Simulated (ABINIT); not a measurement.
**BaTiO3 (P4mm): a self-consistent loop beyond G0W0, cycle by cycle**

Aim: iterate the self-energy on BaTiO3 (P4mm) and follow the gap from cycle to cycle.

Calculated with ABINIT 10.8.3; PBE and many-body steps on it, plane waves.

## Step 1: The structure

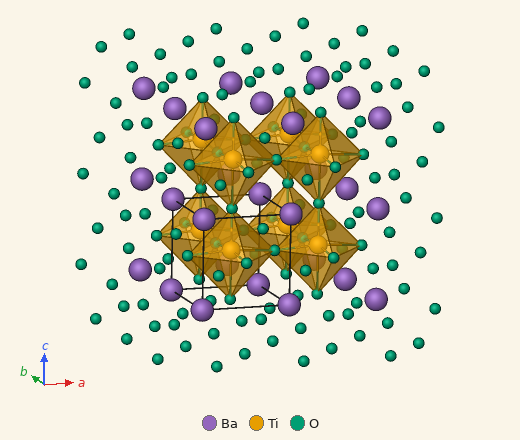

The cell as given, slightly off an axis (barium purple, titanium orange, oxygen teal). 2×2×2 cells are drawn. Some periodic images of atoms are drawn too.

The cell and positions come from the Crystallography Open Database and are kept as given unless a step says otherwise. Spin-orbit coupling is left out unless a step names it.

## Step 2: Empty states on the mesh, 4×4×4 mesh, 60 bands

This step: ABINIT 10.8.3; DFT, PBE, plane waves, norm-conserving pseudopotentials.

The sums over transitions need many empty states on a uniform mesh; this step solves for them.

The input, run.abi:

```
acell 3*1.0 Angstrom
rprim 
  3.990480000000 0.000000000000 0.000000000000
  0.000000000000 3.990480000000 0.000000000000
  0.000000000000 0.000000000000 4.023030000000
ntypat 3
znucl 56 22 8
natom 5
typat 1 2 3 3 3
xred 
  0.000000000000 0.000000000000 0.000000000000
  0.500000000000 0.500000000000 0.522000000000
  0.500000000000 0.500000000000 0.979000000000
  0.500000000000 0.000000000000 0.488000000000
  0.000000000000 0.500000000000 0.488000000000
pp_dirpath "pseudos"
pseudos "Ba.upf, Ti.upf, O.upf"
ecut 38
ngkpt 4 4 4
nshiftk 1
shiftk 0 0 0
kptopt 1
chksymbreak 0
iscf -2
irdden 1
istwfk *1
nband 60
nbdbuf 4
tolwfr 1e-09
nstep 60
prtvol 0
indata_prefix "in"
outdata_prefix "out"
tmpdata_prefix "tmp"
```

On the command line:

```sh
$ OMP_NUM_THREADS=1 mpirun -n 4 abinit run.abi > log
```

Numbers of over 12 decimals in the logs are rounded to 6 here.

Output:

```text
.Version 10.8.3 of ABINIT. v10.8.2 released Aug 2026.

 Symmetries : space group P4 m m (# 99); Bravais tP (primitive tetrag.)
[... echo of the input left out ...]
== DATASET  1 ==================================================================
-   mpi_nproc: 4, omp_nthreads: 1 (-1 if OMP is not activated)

--- !DatasetInfo
iteration_state: {dtset: 1, }
dimensions: {natom: 5, nkpt: 18, mband: 60, nsppol: 1, nspinor: 1, nspden: 1, mpw: 4868, }
cutoff_energies: {ecut:  38.0, pawecutdg:  -1.0, }
[...]
1.01710    1.01710    1.09072    1.09966    1.17495    1.18517    1.18517    1.30180
   1.30342    1.30342    1.38234    1.38771    1.40680    1.40680    1.41741    1.43188
   1.45816    1.45833    1.45833    1.56462
 prteigrs : prtvol=0 or 1, do not print more k-points.

== END DATASET(S) ==============================================================
================================================================================

 -outvars: echo values of variables after computation  --------
            nband          60
             nkpt          18
          spgroup          99
 [... the other variables as echoed above ...]

 Calculation completed.
```

Run time: 26 s. Hardware: 4 MPI ranks of Intel Xeon 6975P-C (Granite Rapids), shared host; peak memory 0.39 GiB.

This step gave:

* gap: 1.851 eV
* k of the valence top: 0.5, 0.5, 0.5
* k of the conduction bottom: 0, 0, 0
* least direct gap: 2.222 eV
* k points computed: 18
* lowest point of the top converged band, above the valence top: 30.37 eV

On this mesh the gap is 1.851 eV.

The density comes from a self-consistent run that is not shown.

## Step 3: Screening, 4×4×4 mesh, 56 bands, screening to 87.1 eV

The RPA dielectric matrix is built and inverted for each q.

This step: RPA screening on PBE, plane waves, norm-conserving pseudopotentials.

run.abi, as its differences from that of step 2:

```diff
@@ -23,10 +23,11 @@
 chksymbreak 0
-iscf -2
-irdden 1
 istwfk *1
-nband 60
-nbdbuf 4
-tolwfr 1e-09
-nstep 60
-prtvol 0
+occopt 1
+irdwfk 1
+optdriver 3
+nband 56
+ecuteps 3.2
+inclvkb 2
+awtr 1
+symchi 1
 indata_prefix "in"
```

Output:

```text
.Version 10.8.3 of ABINIT. v10.8.2 released Aug 2026.

 Symmetries : space group P4 m m (# 99); Bravais tP (primitive tetrag.)
[... echo of the input left out ...]
== DATASET  1 ==================================================================
-   mpi_nproc: 4, omp_nthreads: 1 (-1 if OMP is not activated)

--- !DatasetInfo
iteration_state: {dtset: 1, }
dimensions: {natom: 5, nkpt: 18, mband: 56, nsppol: 1, nspinor: 1, nspden: 1, mpw: 4868, }
cutoff_energies: {ecut:  38.0, pawecutdg:  -1.0, }
electrons: {nelect:   4.00000000E+01, charge:   0.00000000E+00, occopt:   1.00000000E+00, tsmear:   1.00000000E-02, }

 SCREENING: Calculation of the susceptibility and dielectric matrices

 Based on a program developped by R.W. Godby, V. Olevano, G. Onida, and L. Reining.
 Incorporated in ABINIT by V. Olevano, G.-M. Rignanese, and M. Torrent.
.Using double precision arithmetic ; gwpc =  8

[... cell and pseudopotentials left out ...]
--------------------------------------------------------------------------------

 ==== K-mesh for the wavefunctions ====
 Number of points in the irreducible wedge :    18
[... list of points left out ...]
 Together with  8 symmetry operations and time-reversal symmetry
 yields    64 points in the full Brillouin Zone.

 ==== Q-mesh for the screening function ====
 Number of points in the irreducible wedge :    18
[... list of points left out ...]
 Together with  8 symmetry operations and time-reversal symmetry
 yields    64 points in the full Brillouin Zone.

 setmesh: FFT mesh size selected  =    27x   27x   27
          total number of points  =        19683

 vcoul_init : cutoff-mode = AUXILIARY_FUNCTION
 q-points for optical limit:   1
     1)      0.000010    0.000020    0.000030

- screening: taking advantage of time-reversal symmetry
- Maximum band index for partially occupied states nbvw = 20
- Remaining bands to be divided among processors   nbcw = 36
- Number of bands treated by each node ~9

 Number of electrons calculated from density =   40.0000; Expected =   40.0000
 average of density, n =  0.092525
 r_s =    1.3716
 omega_plasma =   29.3417 [eV]

 calculating chi0 at frequencies [eV] :
  1    0.000000E+00    0.000000E+00
  2    0.000000E+00    2.934172E+01

--------------------------------------------------------------------------------
  q-point number  1        q = ( 0.000000, 0.000000, 0.000000) [r.l.u.]
--------------------------------------------------------------------------------
[... chi0 elements left out ...]
 For q-point:  0.000010 0.000020 0.000030
  dielectric constant =   5.8517
  dielectric constant without local fields =   6.3757

  Average fulfillment of the sum rule on Im[epsilon] for q-point    1 :     38.30  [%]
[... wings left out ...]
  q-point number  2        q = ( 0.250000, 0.000000, 0.000000) [r.l.u.]
--------------------------------------------------------------------------------
[... chi0 elements left out ...]
  Average fulfillment of the sum rule on Im[epsilon] for q-point    2 :     58.28  [%]

 [... 16 further q-points ...]
```

Elapsed: 39 s, on 4 MPI ranks; peak memory 1.2 GiB; 2.6 min of CPU time.

Numbers from this step:

- ε∞ with local fields, on this mesh, along the program's q direction: 5.852
- the same without local fields: 6.376
- plasma frequency: 29.34 eV
- plane waves in the screening matrix: 123

Local fields lower ε∞ by 8 %. On a Γ-centred mesh this coarse the value itself is usually too large, while a short band sum pulls it down.

## Step 4: G0W0

The self-energy is evaluated for the states that the input lists, and the levels follow from it, in one-shot runs by the linearised quasiparticle equation.

This step: G0W0 on PBE, plane waves, norm-conserving pseudopotentials.

run.abi, as its differences from that of step 3:

```diff
@@ -26,8 +26,17 @@
 irdwfk 1
-optdriver 3
+optdriver 4
 nband 56
+gwcalctyp 0
+ecutsigx 38
+symsigma 1
+nkptgw 2
+kptgw 
+  0.5000000000 0.5000000000 0.5000000000
+  0.0000000000 0.0000000000 0.0000000000
+bdgw 
+  18 23
+  19 23
 ecuteps 3.2
-inclvkb 2
-awtr 1
-symchi 1
+irdscr 1
+ppmodel 1
 indata_prefix "in"
```

Output:

```text
.Version 10.8.3 of ABINIT. v10.8.2 released Aug 2026.

 Symmetries : space group P4 m m (# 99); Bravais tP (primitive tetrag.)
[... echo of the input left out ...]
== DATASET  1 ==================================================================
-   mpi_nproc: 4, omp_nthreads: 1 (-1 if OMP is not activated)

--- !DatasetInfo
iteration_state: {dtset: 1, }
dimensions: {natom: 5, nkpt: 18, mband: 56, nsppol: 1, nspinor: 1, nspden: 1, mpw: 4868, }
cutoff_energies: {ecut:  38.0, pawecutdg:  -1.0, }
electrons: {nelect:   4.00000000E+01, charge:   0.00000000E+00, occopt:   1.00000000E+00, tsmear:   1.00000000E-02, }

 SIGMA: Calculation of the GW corrections

 Based on a program developped by R.W. Godby, V. Olevano, G. Onida, and L. Reining.
 Incorporated in ABINIT by V. Olevano, G.-M. Rignanese, and M. Torrent.
.Using double precision arithmetic ; gwpc =  8

[... cell and pseudopotentials left out ...]
--------------------------------------------------------------------------------

 ==== K-mesh for the wavefunctions ====
 Number of points in the irreducible wedge :    18
[... list of points left out ...]
 Together with  8 symmetry operations and time-reversal symmetry
 yields    64 points in the full Brillouin Zone.

 ==== Q-mesh for screening function ====
 Number of points in the irreducible wedge :    18
[... list of points left out ...]
 Together with  8 symmetry operations and time-reversal symmetry
 yields    64 points in the full Brillouin Zone.

 vcoul_init : cutoff-mode = AUXILIARY_FUNCTION
 q-points for optical limit:   1
     1)      0.000010    0.000020    0.000030
 setmesh: FFT mesh size selected  =    45x   45x   45
          total number of points  =        91125

 Number of electrons calculated from density =   40.0000; Expected =   40.0000
 average of density, n =  0.092525
 r_s =    1.3716
 omega_plasma =   29.3417 [eV]

 === KS Band Gaps ===
  >>>> For spin  1
   Minimum direct gap =   2.2217 [eV], located at k-point      :   0.0000  0.0000  0.0000
   Fundamental gap    =   1.8512 [eV], Top of valence bands at :   0.5000  0.5000  0.5000
                                       Bottom of conduction at :   0.0000  0.0000  0.0000
 SIGMA fundamental parameters:
 PLASMON POLE MODEL  1
 number of plane-waves for SigmaX                 4865
 number of plane-waves for SigmaC and W            123
 number of plane-waves for wavefunctions          4865
 number of bands                                    56
 number of independent spin polarizations            1
 number of spinorial components                      1
 number of k-points in IBZ                          18
 number of q-points in IBZ                          18
 number of symmetry operations                       8
 number of k-points in BZ                           64
 number of q-points in BZ                           64
 number of frequencies for dSigma/dE                 9
 frequency step for dSigma/dE [eV]                0.25
 number of omega for Sigma on real axis              0
 max omega for Sigma on real axis  [eV]           0.00
 zcut for avoiding poles [eV]                     0.10

 EPSILON^-1 parameters (SCR file):
 dimension of the eps^-1 matrix on file            123
 dimension of the eps^-1 matrix used               123
 number of plane-waves for wavefunctions          4865
 number of bands                                    56
 number of q-points in IBZ                          18
 number of frequencies                               2
 number of real frequencies                          1
 number of imag frequencies                          1

 matrix elements of self-energy operator (all in [eV])

 Perturbative Calculation

--- !SelfEnergy_ee
iteration_state: {dtset: 1, }
kpoint     : [   0.500,    0.500,    0.500, ]
spin       : 1
KS_gap     :    4.248
QP_gap     :    6.110
Delta_QP_KS:    1.863
data: !SigmaeeData |
     Band     E0 <VxcDFT>   SigX SigC(E0)      Z dSigC/dE  Sig(E)    E-E0       E
       18   6.542 -19.963 -24.993   5.398   0.764  -0.310 -19.682   0.281   6.823
       19   6.542 -19.963 -24.993   5.398   0.764  -0.310 -19.682   0.281   6.823
       20   6.718 -20.008 -25.051   5.449   0.762  -0.312 -19.698   0.309   7.027
       21  10.965 -21.853 -13.090  -5.813   0.736  -0.358 -19.681   2.172  13.137
       22  10.977 -21.854 -13.211  -5.649   0.740  -0.351 -19.637   2.217  13.194
       23  10.977 -21.854 -13.211  -5.649   0.740  -0.351 -19.637   2.217  13.194

--- !SelfEnergy_ee
iteration_state: {dtset: 1, }
kpoint     : [   0.000,    0.000,    0.000, ]
spin       : 1
KS_gap     :    2.222
QP_gap     :    3.791
Delta_QP_KS:    1.569
data: !SigmaeeData |
     Band     E0 <VxcDFT>   SigX SigC(E0)      Z dSigC/dE  Sig(E)    E-E0       E
       19   6.347 -20.006 -24.534   4.947   0.768  -0.301 -19.684   0.322   6.669
       20   6.347 -20.006 -24.534   4.947   0.768  -0.301 -19.684   0.322   6.669
       21   8.569 -18.775 -11.365  -4.982   0.779  -0.284 -16.884   1.891  10.460
       22   8.936 -19.060 -12.059  -4.540   0.778  -0.286 -17.146   1.914  10.851
       23   8.936 -19.060 -12.059  -4.540   0.778  -0.286 -17.146   1.914  10.851

== END DATASET(S) ==============================================================
================================================================================

 -outvars: echo values of variables after computation  --------
           etotal      0.0000000000E+00
            nband          56
             nkpt          18
          spgroup          99
 [... the other variables as echoed above ...]

 Calculation completed.
```

Run time: 5.4 s. Hardware: 4 MPI ranks; peak memory 1.1 GiB.

This step gave:

```yaml
g0w0_gap_on_the_points_computed: 3.433 eV
starting_gap_on_the_mesh: 1.851 eV
k_of_the_valence_top: 0.5, 0.5, 0.5
k_of_the_conduction_bottom: 0, 0, 0
z_at_the_valence_top: 0.762
z_at_the_conduction_bottom: 0.779
least_direct_g0w0_gap_on_the_computed_points: 3.791 eV
```

The gap on the mesh goes from 1.85 eV to 3.43 eV, a correction of +1.58 eV.

## Step 5: QSGW, cycle 1

This step: QSGW on PBE, plane waves, norm-conserving pseudopotentials.

run.abi, as its differences from that of step 4:

```diff
@@ -28,12 +28,44 @@
 nband 56
-gwcalctyp 0
+gwcalctyp 28
 ecutsigx 38
-symsigma 1
-nkptgw 2
+symsigma 0
+nkptgw 18
 kptgw 
+  0.0000000000 0.0000000000 0.0000000000
+  0.2500000000 0.0000000000 0.0000000000
+  0.5000000000 0.0000000000 0.0000000000
+  0.2500000000 0.2500000000 0.0000000000
+  0.5000000000 0.2500000000 0.0000000000
+  0.5000000000 0.5000000000 0.0000000000
+  0.0000000000 0.0000000000 0.2500000000
+  0.2500000000 0.0000000000 0.2500000000
+  0.5000000000 0.0000000000 0.2500000000
+  0.2500000000 0.2500000000 0.2500000000
+  0.5000000000 0.2500000000 0.2500000000
+  0.5000000000 0.5000000000 0.2500000000
+  0.0000000000 0.0000000000 0.5000000000
+  0.2500000000 0.0000000000 0.5000000000
+  0.5000000000 0.0000000000 0.5000000000
+  0.2500000000 0.2500000000 0.5000000000
+  0.5000000000 0.2500000000 0.5000000000
   0.5000000000 0.5000000000 0.5000000000
-  0.0000000000 0.0000000000 0.0000000000
 bdgw 
-  18 23
-  19 23
+  12 26
+  12 26
+  12 26
+  12 26
+  12 26
+  12 26
+  12 26
+  12 26
+  12 26
+  12 26
+  12 26
+  12 26
+  12 26
+  12 26
+  12 26
+  12 26
+  12 26
+  12 26
 ecuteps 3.2
@@ -41,2 +73,3 @@
 ppmodel 1
+rhoqpmix 0.3
 indata_prefix "in"
```

Output:

```text
.Version 10.8.3 of ABINIT. v10.8.2 released Aug 2026.

 Symmetries : space group P4 m m (# 99); Bravais tP (primitive tetrag.)
[... echo of the input left out ...]
== DATASET  1 ==================================================================
-   mpi_nproc: 4, omp_nthreads: 1 (-1 if OMP is not activated)

--- !DatasetInfo
iteration_state: {dtset: 1, }
dimensions: {natom: 5, nkpt: 18, mband: 56, nsppol: 1, nspinor: 1, nspden: 1, mpw: 4868, }
cutoff_energies: {ecut:  38.0, pawecutdg:  -1.0, }
electrons: {nelect:   4.00000000E+01, charge:   0.00000000E+00, occopt:   1.00000000E+00, tsmear:   1.00000000E-02, }

 SIGMA: Calculation of the GW corrections

 Based on a program developped by R.W. Godby, V. Olevano, G. Onida, and L. Reining.
 Incorporated in ABINIT by V. Olevano, G.-M. Rignanese, and M. Torrent.
.Using double precision arithmetic ; gwpc =  8

[... cell and pseudopotentials left out ...]
--------------------------------------------------------------------------------

 ==== K-mesh for the wavefunctions ====
 Number of points in the irreducible wedge :    18
[... list of points left out ...]
 Together with  8 symmetry operations and time-reversal symmetry
 yields    64 points in the full Brillouin Zone.

 ==== Q-mesh for screening function ====
 Number of points in the irreducible wedge :    18
[... list of points left out ...]
 Together with  8 symmetry operations and time-reversal symmetry
 yields    64 points in the full Brillouin Zone.

 vcoul_init : cutoff-mode = AUXILIARY_FUNCTION
 q-points for optical limit:   1
     1)      0.000010    0.000020    0.000030
 setmesh: FFT mesh size selected  =    45x   45x   45
          total number of points  =        91125

 Number of electrons calculated from density =   40.0000; Expected =   40.0000
[...]
spin       : 1
KS_gap     :    4.106
QP_gap     :    6.626
Delta_QP_KS:    2.519
data: !SigmaeeData |
     Band     E_DFT   <VxcDFT>   E(N-1)  <Hhartree>   SigX  SigC[E(N-1)]    Z     dSigC/dE  Sig[E(N)]  DeltaE  E(N)_pert E(N)_diago
[...]
--- !SelfEnergy_ee
iteration_state: {dtset: 1, }
kpoint     : [   0.500,    0.500,    0.500, ]
spin       : 1
KS_gap     :    4.248
QP_gap     :    6.792
Delta_QP_KS:    2.544
data: !SigmaeeData |
     Band     E_DFT   <VxcDFT>   E(N-1)  <Hhartree>   SigX  SigC[E(N-1)]    Z     dSigC/dE  Sig[E(N)]  DeltaE  E(N)_pert E(N)_diago
[...]
25    13.450   -11.758    13.450    25.208    -6.669    -3.639     1.000     0.000   -10.308     1.451    14.901    14.909
       26    13.450   -11.758    13.450    25.208    -6.669    -3.639     1.000     0.000   -10.308     1.451    14.900    14.909

 New Fermi energy :        3.329505E-01 Ha ,    9.060045E+00 eV

 === QP Band Gaps ===
  >>>> For spin  1
   Minimum direct gap =   4.2305 [eV], located at k-point      :   0.0000  0.0000  0.0000
   Fundamental gap    =   3.8726 [eV], Top of valence bands at :   0.5000  0.5000  0.5000
                                       Bottom of conduction at :   0.0000  0.0000  0.0000

 writing QP data on file : out_QPS

 Convergence of QP corrections
 >>>>> For spin  1 <<<<<
.  kptgw no:  1; Maximum DeltaE = (  -0.058   0.001) for band index: 13
.  kptgw no:  2; Maximum DeltaE = (  -0.120   0.002) for band index: 13
.  kptgw no:  3; Maximum DeltaE = (  -0.206   0.005) for band index: 13
[...]
.  kptgw no: 17; Maximum DeltaE = (  -0.239  -0.003) for band index: 12
.  kptgw no: 18; Maximum DeltaE = (   2.486  -0.010) for band index: 11

== END DATASET(S) ==============================================================
================================================================================

 -outvars: echo values of variables after computation  --------
           etotal      0.0000000000E+00
            nband          56
             nkpt          18
          spgroup          99
 [... the other variables as echoed above ...]

 Calculation completed.
```

Elapsed: 2.8 min, on 4 MPI ranks; peak memory 2.5 GiB; 11 min of CPU time.

Numbers from this step:

```yaml
quasiparticle_gap_on_the_mesh: 3.872 eV
gap_of_the_density_functional_on_the_mesh: 1.851 eV
k_of_the_valence_top: 0.5, 0.5, 0.5
k_of_the_conduction_bottom: 0, 0, 0
z_at_the_valence_top: 1
z_at_the_conduction_bottom: 1
least_direct_quasiparticle_gap_on_the_computed_points: 4.23 eV
```

Against G0W0 in ABINIT (4×4×4 mesh, 56 bands, screening to 87.1 eV, Godby-Needs plasmon pole), the gap moves by +0.439 eV.

(Part 1 of 6 ends here.)

[Paths, hosts, dates, memory and timing lines, banners, echoed tables and standing remarks are left out of the program output.]

[Logs are printed without paths, hosts, clocks, repeated set-up lines and the standing remarks that a program may print on its own settings, such as how far it seeks lower states.]

[Runs of the session that timed out or met a known fault of the program may be left out.]

[Hosts, paths, dates, database ids (printed as entryN), source tags and the programs' standing remarks are cut or masked in the printed files.]

[G0W0 gaps are taken among the corrected bands and points alone; a level outside them can change the order at an edge.]

[Where the unnamed code stands beside ABINIT at settings called matched, ABINIT's density can come from a denser mesh and the files from another edition; pairs whose starting gaps differed by over 0.03 eV were left out, so agreement reads better than it is.]
